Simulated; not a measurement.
# SnSe2 (model structure): convergence and level of theory in optics

Settings are changed, step by step, from a base run on SnSe2 (model structure). The cell was made here by substitution or stacking, whether or not such a phase is known.

Method: DFT, PBE, plane-wave PAW, default files, scalar-relativistic, independent-particle optical response without local fields.

**1. Set-up**

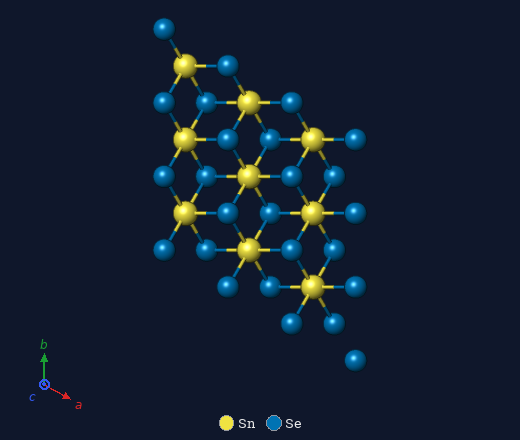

Start, viewed from above; tin yellow, selenium blue. 3×3×1 cells are drawn. Bonds to atoms that aren't drawn are left out. Some periodic images of atoms are drawn too.

The cell holds 3 atoms: 1 Sn and 2 Se. Cell: a = 3.369 Å, b = 3.369 Å, c = 29.639 Å, α = 90.0°, β = 90.0°, γ = 120.0°. All Ti replaced by Sn in a single layer of TiSe2. Vacuum lies along c. The height across the vacuum is the one that the program set for its solve, not the one typed.

**2. Relaxation**

Spectra hang on bond lengths, so the cell is first brought to its minimum.

This step: DFT, PBE, plane-wave PAW, default files, scalar-relativistic, relaxation.

File input.yaml:

```yaml
crystal:
  lattice:
    - [3.368924, 0.0, 0.0]
    - [-1.684462, 2.91757377, 0.0]
    - [0.0, 0.0, 19.0644416]
  atoms:
    - { symbol: Sn, position: [0.33333333, 0.66666667, 0.5] }
    - { symbol: Se, position: [0.0, 0.0, 0.5765731] }
    - { symbol: Se, position: [0.66666667, 0.33333333, 0.4234269] }
  periodic: [true, true, false]
kpoints:
  mp_grid: { grid: [9, 9, 1] }
scf:
  occupations: { method: fermi_dirac, width: 0.05 }
hamiltonian:
  xc: pbe
  pseudopotentials: { kind: paw }
output:
  forces: true
  stress: true
relax:
  f_tol: 0.02
  max_steps: 50
  cell: {}
```

On the command line:

```
$ dft run input.yaml --threads 4 --pin off --max-ram 8192MiB --backend cpu --events-out ev --progress --plain --runs-dir out
```

Numbers of over 12 decimals in the logs are rounded to 6 here.

The program printed:

```text
[...]
F+E_penalty+E_count = -16963.38518681 eV   max|allowed force component| = 1.233e-2 eV/Å   (the final SCF, on the basis selected at the relaxed cell)
  cell:  # Å, volume = 384.3045 Å³
    - [3.869354, 0.0, 0]
    - [-1.934677, 3.350959, 0]
    - [0, 0, 29.639294]
  atoms:
    - { symbol: Sn, position: [0.333333, 0.666667, 0.321608] }
    - { symbol: Se, position: [-5.186588599962572e-18, 0, 0.375459] }
    - { symbol: Se, position: [0.666667, 0.333333, 0.267756] }
[key lines of the parts left out:]
SCF converged after 7 iterations
Free energy (F): -16963.385187 eV
Fermi energy:    -5.618179 eV
P = ½ c Tr σ = -0.0357 N/m
```

Run time: 21 s. Hardware: 4 threads of AMD EPYC 7R43, shared host; peak memory 0.79 GiB.

With the open boundary the program solves in a cell lengthened to 29.6 Å along the normal; volumes below are of that cell.

The steps of the relaxation:

```csv
step,energy less that of the first step (eV),largest force component (eV/Å),volume (Å³)
1,0.0000,5.2534,291.33
2,-1.7176,1.1539,302.74
3,-2.4598,0.6057,332.84
4,-2.7827,0.1566,363.89
5,-2.8232,0.0264,378.54
6,-2.8246,0.0011,382.03
7*,-2.8369,0.0030,382.03
8,-2.8373,0.0217,383.91
9,-2.8373,0.0123,384.30
10*,-2.8374,0.0123,384.30
```

Relaxation steps marked * repeat the geometry before them on a plane-wave basis chosen anew for their cell, so energy and pressure can jump there.

Forces are held to the 12 operations that the run works with; a distortion that breaks them can't arise in this run.

```csv
cell as run,before,after,change
a (Å),3.369,3.869,+14.9 %
b (Å),3.369,3.869,+14.9 %
```

The atoms that moved most (Å, along periodic axes as changes of fractional coordinates times the final cell, across vacuum about the mean position):

```csv
atom,dx,dy,dz,length
Se2,0.000,0.000,0.136,0.136
Se3,0.000,0.000,-0.136,0.136
```

Final coordinates:

```xyz
3
Lattice="3.8694 0.0000 0.0000 -1.9347 3.3510 0.0000 0.0000 0.0000 29.6393" Properties=species:S:1:pos:R:3
Sn    0.0000    2.2340    9.5322
Se    0.0000    0.0000   11.1283
Se    1.9347    1.1170    7.9361
```

The relaxation ends with a largest force component of 0.012 eV/Å.

**3. Spectrum**

The spectrum is a sum over vertical transitions between filled and empty bands at the fixed density, so many empty bands are needed.

This step: DFT, PBE, plane-wave PAW, default files, scalar-relativistic, independent-particle optical response without local fields.

File input.yaml:

```yaml
crystal:
  lattice:
    - [3.8693540895, 0.0, 0.0]
    - [-1.9346770448, 3.3509589378, 0.0]
    - [0.0, 0.0, 18.19]
  atoms:
    - { symbol: Sn, position: [0.3333333333, 0.6666666667, 0.5] }
    - { symbol: Se, position: [0.0, 0.0, 0.5877472583] }
    - { symbol: Se, position: [0.6666666667, 0.3333333333, 0.4122527417] }
kpoints:
  mp_grid: { grid: [8, 8, 1] }
scf:
  occupations: { method: fixed }
hamiltonian:
  xc: pbe
  pseudopotentials: { kind: paw }
output:
  optics:
    e_range: [0, 20]
    de: 0.05
    sigma: 0.1
    nscf_kmesh: { grid: [15, 15, 1] }
    bands: { spectra_wanted_up_to: 20 }
```

The program printed:

```text
[...]
Crystal: 3 atoms, lattice volume = 235.852 Å³
Basis set: ecut = 420 eV, 4645 PW (Γ)
Bands: 28, of which v1, the nominal top of the filled ones, is band 23 counted from 1 (22 counted from 0)
[...]
k-points: 10 of 64
[...]
SCF 1 converged in 9 iterations: F = -16963.384309 eV  dr2 = 7.18e-12
[...]
SCF converged after 9 iterations
Free energy (F): -16963.384309 eV
[...]
Fermi energy:    -1.449985 eV
[...]
(head of the table of spectra)
# eps_inf(xx yy zz) = 4.679034 4.679034 3.402684
# eps_inf_bands = all
# eps_inf_summed_bands(xx yy zz) = 4.658416 4.658416 3.382031
# eps_inf_completed(xx yy zz) = 4.679034 4.679034 3.402684
# k_sum = mesh_cells
# eps2_relative_error = 0.0005
# eps_inf_relative_error = 0.0039
# f_sum_n_eff(xx yy zz) = 21.120564 21.120564 21.082270 of n_electrons = 46.000000
# f_sum_n_eff_momentum_only(xx yy zz) = 17.133955 17.133955 17.047670
# n_bands = 97
# n_bands_set_by = photon_energy
# valid_up_to_ev = 26.774202
# evaluated_top_ev = 76.600000
# all_electron_strengths = true
# band_completion = completed
# lanczos_steps = 5
# wanted_up_to_ev = 20.000000
# change_inside_cells = 0.0003 (estimated)
```

The job ended after 36 s (4 threads; peak memory 1.4 GiB).

Read-outs, printed or worked out from the files:

* static polarisability along x: 5.325 Å
* onset (0.5 % absorbance, or the direct gap if higher): 1.358 eV
* strongest absorbance peak: 4.442 eV
* peak absorbance: 24.20 %
* least direct gap on the mesh: 1.116 eV
* bands summed: 97
* spectra valid up to: 26.77 eV
* program's estimate of the k-sum error in Im epsilon: 0.05 %
* electrons in the f-sum: 21.12

The absorbance of the free sheet, E ∥ x or y has structure finer than the step of the table below, so its rows give means over 2 eV, whole bins alone (the curve runs from 0 to 20 eV). Peaks (eV: height): 3.3: 21.6, 4.5: 24.2, 5.7: 16.9, 6.0: 17.2, 8.4: 13.1.

Table of absorbance of the free sheet, E ∥ x or y by photon energy; means over each step:

```csv
photon energy (eV),"absorbance of the free sheet, E ∥ x or y (%)"
2,3.47
4,15.8
6,11.9
8,8.18
10,5.65
12,4.48
14,3.08
16,1.89
18,1.49
```

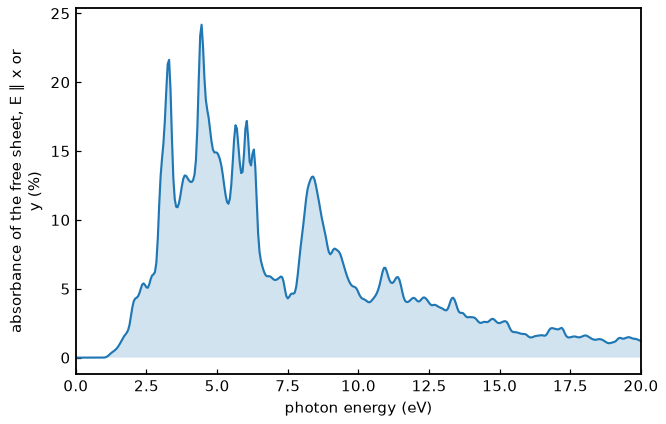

Absorbance of the free sheet, E ∥ x or y, plotted against photon energy.

**4. Scissors of 0.5 eV**

A scissors shift moves all empty bands up rigidly, as a cheap stand-in for the quasiparticle correction.

Changes to input.yaml since step 3:

```diff
@@ -21,2 +21,3 @@
     sigma: 0.1
+    scissors: 0.5
     nscf_kmesh: { grid: [15, 15, 1] }
```

The program printed:

```text
[...]
Crystal: 3 atoms, lattice volume = 235.852 Å³
Basis set: ecut = 420 eV, 4645 PW (Γ)
Bands: 28, of which v1, the nominal top of the filled ones, is band 23 counted from 1 (22 counted from 0)
[...]
k-points: 10 of 64
[...]
SCF 1 converged in 9 iterations: F = -16963.384309 eV  dr2 = 7.18e-12
[...]
SCF converged after 9 iterations
Free energy (F): -16963.384309 eV
[...]
Fermi energy:    -1.449985 eV
[...]
(head of the table of spectra)
# eps_inf(xx yy zz) = 4.233345 4.233345 3.188100
# eps_inf_bands = all
# eps_inf_summed_bands(xx yy zz) = 4.211986 4.211986 3.166686
# eps_inf_completed(xx yy zz) = 4.233345 4.233345 3.188100
# k_sum = mesh_cells
# eps2_relative_error = 0.0005
# eps_inf_relative_error = 0.0039
# f_sum_n_eff(xx yy zz) = 20.810293 20.810293 20.752597 of n_electrons = 46.000000
# f_sum_n_eff_momentum_only(xx yy zz) = 17.042311 17.042311 16.963957
# n_bands = 94
# n_bands_set_by = photon_energy
# valid_up_to_ev = 26.510145
# evaluated_top_ev = 76.650000
# all_electron_strengths = true
# band_completion = completed
# lanczos_steps = 5
# wanted_up_to_ev = 20.000000
# change_inside_cells = 0.0004 (estimated)
```

Wall time 36 s (4 threads); peak memory 1.4 GiB; 2.3 min of CPU time.

This step gave:

```
static polarisability along x                         : 4.680 Å
onset (0.5 % absorbance, or the direct gap if higher) : 1.766 eV
strongest absorbance peak                             : 4.942 eV
peak absorbance                                       : 26.09 %
least direct gap on the mesh                          : 1.616 eV
bands summed                                          : 94
spectra valid up to                                   : 26.51 eV
electrons in the f-sum                                : 20.81
```

The absorbance of the free sheet has structure finer than the step of the table below, so its rows give means over 2 eV, whole bins alone (the curve runs from 0 to 20 eV). Peaks (eV: height): base run 3.3: 21.6, 4.5: 24.2, 5.7: 16.9, 6.0: 17.2, 8.4: 13.1; scissors of 0.5 eV 3.8: 24.0, 5.0: 26.1, 6.2: 18.1, 6.5: 18.3, 8.9: 13.8.

The runs together. Absorbance of the free sheet against photon energy; means over each step:

```csv
photon energy (eV),base run (%),scissors of 0.5 eV (%)
2,3.47,2.12
4,15.8,14.8
6,11.9,15.7
8,8.18,7.72
10,5.65,7.07
12,4.48,5.10
14,3.08,3.48
16,1.89,2.15
18,1.49,1.72
```

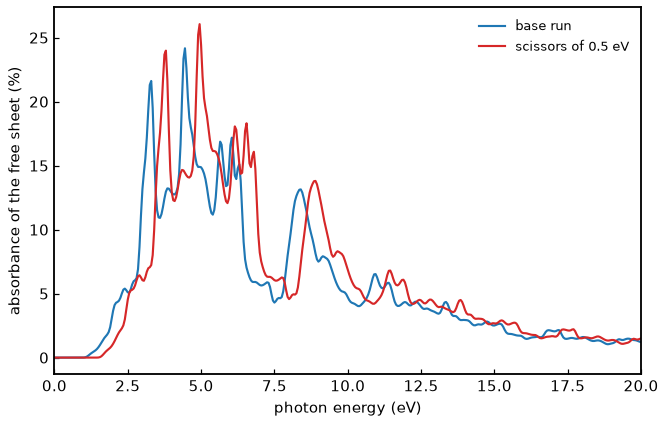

Absorbance of the free sheet against photon energy.

The static polarisability goes from 5.33 to 4.68 Å, the least direct gap goes from 1.12 to 1.62 eV, the onset goes from 1.36 to 1.77 eV and the strongest peak goes from 4.44 to 4.94 eV, at about the same cost.

**5. Settings drawn wide**

A setting or two is moved away from the usual value to see whether the spectrum cares.

Changes to input.yaml since step 4:

```diff
@@ -13,2 +13,3 @@
   occupations: { method: fixed }
+  lower_state_search: standard
 hamiltonian:
@@ -21,3 +22,2 @@
     sigma: 0.1
-    scissors: 0.5
     nscf_kmesh: { grid: [15, 15, 1] }
```

The program printed:

```text
[...]
Crystal: 3 atoms, lattice volume = 235.852 Å³
Basis set: ecut = 420 eV, 4645 PW (Γ)
Bands: 28, of which v1, the nominal top of the filled ones, is band 23 counted from 1 (22 counted from 0)
[...]
k-points: 10 of 64
[...]
SCF 1 converged in 9 iterations: F = -16963.384309 eV  dr2 = 7.18e-12
[...]
SCF converged after 9 iterations
Free energy (F): -16963.384309 eV
[...]
Fermi energy:    -1.449985 eV
[...]
(head of the table of spectra)
# eps_inf(xx yy zz) = 4.679034 4.679034 3.402684
# eps_inf_bands = all
# eps_inf_summed_bands(xx yy zz) = 4.658416 4.658416 3.382031
# eps_inf_completed(xx yy zz) = 4.679034 4.679034 3.402684
# k_sum = mesh_cells
# eps2_relative_error = 0.0005
# eps_inf_relative_error = 0.0039
# f_sum_n_eff(xx yy zz) = 21.120564 21.120564 21.082270 of n_electrons = 46.000000
# f_sum_n_eff_momentum_only(xx yy zz) = 17.133955 17.133955 17.047670
# n_bands = 97
# n_bands_set_by = photon_energy
# valid_up_to_ev = 26.774202
# evaluated_top_ev = 76.600000
# all_electron_strengths = true
# band_completion = completed
# lanczos_steps = 5
# wanted_up_to_ev = 20.000000
# change_inside_cells = 0.0003 (estimated)
```

Elapsed: 36 s, on 4 threads; peak memory 1.4 GiB; 2.3 min of CPU time.

Numbers from this step:

```
static polarisability along x                         : 5.325 Å
onset (0.5 % absorbance, or the direct gap if higher) : 1.358 eV
strongest absorbance peak                             : 4.442 eV
peak absorbance                                       : 24.20 %
least direct gap on the mesh                          : 1.116 eV
bands summed                                          : 97
spectra valid up to                                   : 26.77 eV
electrons in the f-sum                                : 21.12
```

The absorbance of the free sheet has structure finer than the step of the table below, so its rows give means over 2 eV, whole bins alone (the curve runs from 0 to 20 eV). Peaks (eV: height): base run 3.3: 21.6, 4.5: 24.2, 5.7: 16.9, 6.0: 17.2, 8.4: 13.1; settings drawn wide 3.3: 21.6, 4.5: 24.2, 5.7: 16.9, 6.0: 17.2, 8.4: 13.1.

The runs together. Table of absorbance of the free sheet by photon energy; means over each step:

```csv
photon energy (eV),base run (%),settings drawn wide (%)
2,3.47,3.47
4,15.8,15.8
6,11.9,11.9
8,8.18,8.18
10,5.65,5.65
12,4.48,4.48
14,3.08,3.08
16,1.89,1.89
18,1.49,1.49
```

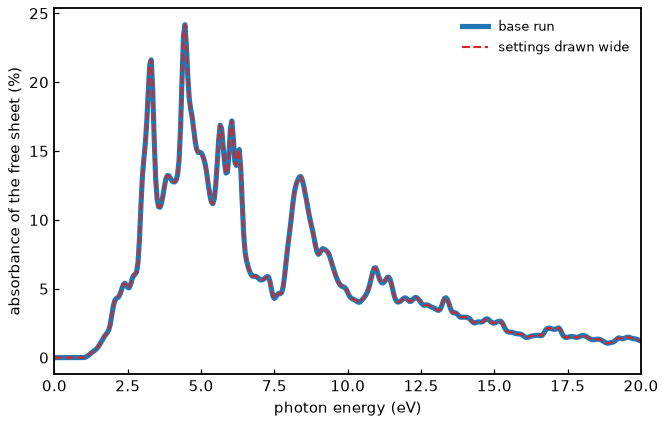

Absorbance of the free sheet against photon energy.

The static polarisability stays at 5.33 Å, the least direct gap stays at 1.12 eV, the onset stays at 1.36 eV and the strongest peak stays at 4.44 eV, at about the same cost.

**6. A changed input**

In this try the input is made faulty on purpose, to show what that does.

Changes to input.yaml since step 5:

```diff
@@ -13,3 +13,3 @@
   occupations: { method: fixed }
-  lower_state_search: standard
+  max_iter: 60
 hamiltonian:
@@ -24 +24,2 @@
     bands: { spectra_wanted_up_to: 20 }
+    scheme: cold
```

The program printed:

```text
Error: YAML parse error: error: line 25 column 13: output.optics.scheme: cold is refused: its kernel is skewed, so a line and its antiresonant partner do not cancel as a pair of levels closes, which can overweight such pairs tenfold and more. Type one of fermi_dirac, gaussian, methfessel_paxton (the default is gaussian). cold is still served as scf.occupations.method
  --> <input>:25:13
   |
23 |     nscf_kmesh: { grid: [15, 15, 1] }
24 |     bands: { spectra_wanted_up_to: 20 }
25 |     scheme: cold
```

Run time: 0.04 s. Hardware: 4 threads; peak memory 0.028 GiB.

The run ended with an error.

The fault put into the input: cold smearing asked as the line shape (output.optics.scheme = "cold").

The base run's input doesn't have this fault.

**7. Sum at the mesh points, 14×14×1**

How good is the plain sum over mesh points?

Changes to input.yaml since step 6:

```diff
@@ -13,3 +13,2 @@
   occupations: { method: fixed }
-  max_iter: 60
 hamiltonian:
@@ -22,4 +21,4 @@
     sigma: 0.1
-    nscf_kmesh: { grid: [15, 15, 1] }
+    nscf_kmesh: { grid: [14, 14, 1] }
+    kdotp_interpolation: "off"
     bands: { spectra_wanted_up_to: 20 }
-    scheme: cold
```

The program printed:

```text
[...]
Crystal: 3 atoms, lattice volume = 235.852 Å³
Basis set: ecut = 420 eV, 4645 PW (Γ)
Bands: 28, of which v1, the nominal top of the filled ones, is band 23 counted from 1 (22 counted from 0)
[...]
k-points: 10 of 64
[...]
SCF 1 converged in 9 iterations: F = -16963.384309 eV  dr2 = 7.18e-12
[...]
SCF converged after 9 iterations
Free energy (F): -16963.384309 eV
[...]
Fermi energy:    -1.449985 eV
[...]
(head of the table of spectra)
# eps_inf(xx yy zz) = 4.689454 4.689454 3.402736
# eps_inf_bands = all
# eps_inf_summed_bands(xx yy zz) = 4.668843 4.668843 3.382091
# eps_inf_completed(xx yy zz) = 4.689454 4.689454 3.402736
# k_sum = mesh_points (output.optics.kdotp_interpolation: off)
# eps_inf_relative_error = 0.0036
# f_sum_n_eff(xx yy zz) = 21.128727 21.128727 21.083880 of n_electrons = 46.000000
# f_sum_n_eff_momentum_only(xx yy zz) = 17.134198 17.134198 17.051067
# n_bands = 97
# n_bands_set_by = photon_energy
# valid_up_to_ev = 26.774202
# evaluated_top_ev = 76.300000
# all_electron_strengths = true
# band_completion = completed
# lanczos_steps = 5
# wanted_up_to_ev = 20.000000
```

Wall time 14 s (4 threads); peak memory 0.88 GiB; 52 s of CPU time.

Read-outs, printed or worked out from the files:

```
static polarisability along x : 5.341 Å
least direct gap on the mesh  : 1.101 eV
electrons in the f-sum        : 21.13
```

The sum runs over mesh points 0.13 Å⁻¹ apart with no interpolation, so peaks are partly noise of the mesh and static values carry its error.

The absorbance of the free sheet has structure finer than the step of the table below, so its rows give means over 1 eV, whole bins alone (the curve runs from 0 to 20 eV). Peaks (eV: height): base run 3.3: 21.6, 4.5: 24.2, 5.7: 16.9, 6.0: 17.2, 8.4: 13.1; sum at the mesh points, 14×14×1 3.4: 25.6, 4.0: 16.5, 4.3: 24.1, 4.8: 23.4, 5.7: 19.5, 6.0: 17.0, 8.2: 14.6.

The runs together. Absorbance of the free sheet against photon energy; means over each step:

```csv
photon energy (eV),base run (%),"sum at the mesh points, 14×14×1 (%)"
1,0.169,0.205
2,3.27,3.36
3,12.0,12.3
4,14.5,14.0
5,14.9,14.4
6,14.3,14.4
7,5.82,5.99
8,8.75,8.73
9,8.65,8.61
10,4.83,4.78
11,5.53,5.63
12,4.26,4.29
13,3.80,3.71
14,2.91,2.92
15,2.51,2.55
16,1.65,1.64
17,1.88,1.84
18,1.47,1.47
19,1.25,1.25
```

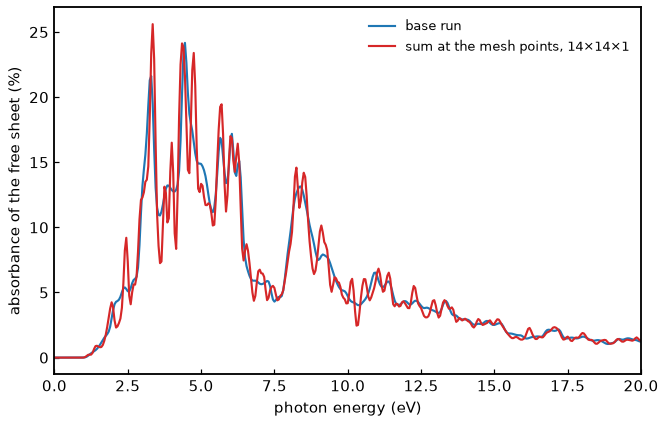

Absorbance of the free sheet, plotted against photon energy.

The static polarisability goes from 5.33 to 5.34 Å and the least direct gap goes from 1.12 to 1.10 eV, in 39 % of the base run's time.

(Part 1 of 2 ends here.)

[Logs are printed without paths, hosts, clocks, repeated set-up lines and the standing remarks that a program may print on its own settings, such as how far it seeks lower states.]

[Hosts, paths, dates, database ids (printed as entryN), source tags and the programs' standing remarks are cut or masked in the printed files.]
